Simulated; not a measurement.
# BAs: band gap under pressure

BAs in the cubic space group F4̄3m; a = 4.809 Å. The cell was relaxed at a row of set volumes; bands by the unnamed code with PBE.

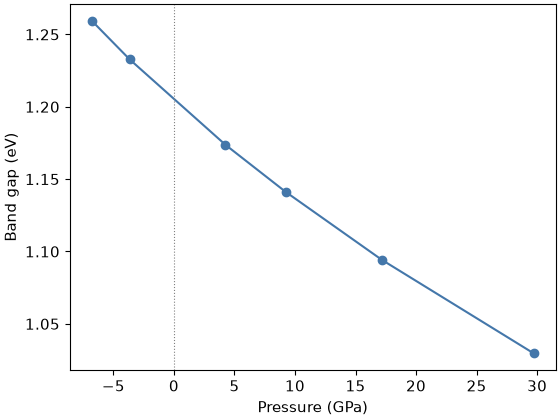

Near zero pressure the gap narrows by about 7 meV/GPa. At 29.7 GPa it has come to 1.03 eV. The curve flattens towards high pressure. Negative pressure stands for a crystal that is stretched. The gap itself is probably too small, as PBE gaps mostly are. The runs have no spin–orbit coupling.

Values given without a source come from calculations.

Measured cost of this study's runs, whether or not they are used above (unnamed code, PBE, BAs, 2 atoms, cutoff 420 eV), all on 4 threads of Arm Neoverse V2, shared host:

| run | k-mesh | dense mesh | runs | wall time |
| --- | --- | --- | --- | --- |
| SCF | 6×6×6 | – | 1 | 0.3 s |
| cell relaxation | 10×10×10 | – | 2 | 1.9 to 2.1 s each |
| SCF | 10×10×10 | – | 6 | 0.46 to 0.6 s each |
| SCF, dense-mesh levels and bands, from a saved state | 10×10×10 | 16×16×16 | 1 | 1.6 s |
| SCF and states at listed k-points, from a saved state | 10×10×10 | – | 18 | 0.61 to 1.5 s each |
| SCF, dense-mesh levels and bands, from a saved state | 10×10×10 | 18×18×18 | 5 | 1.6 to 1.8 s each |
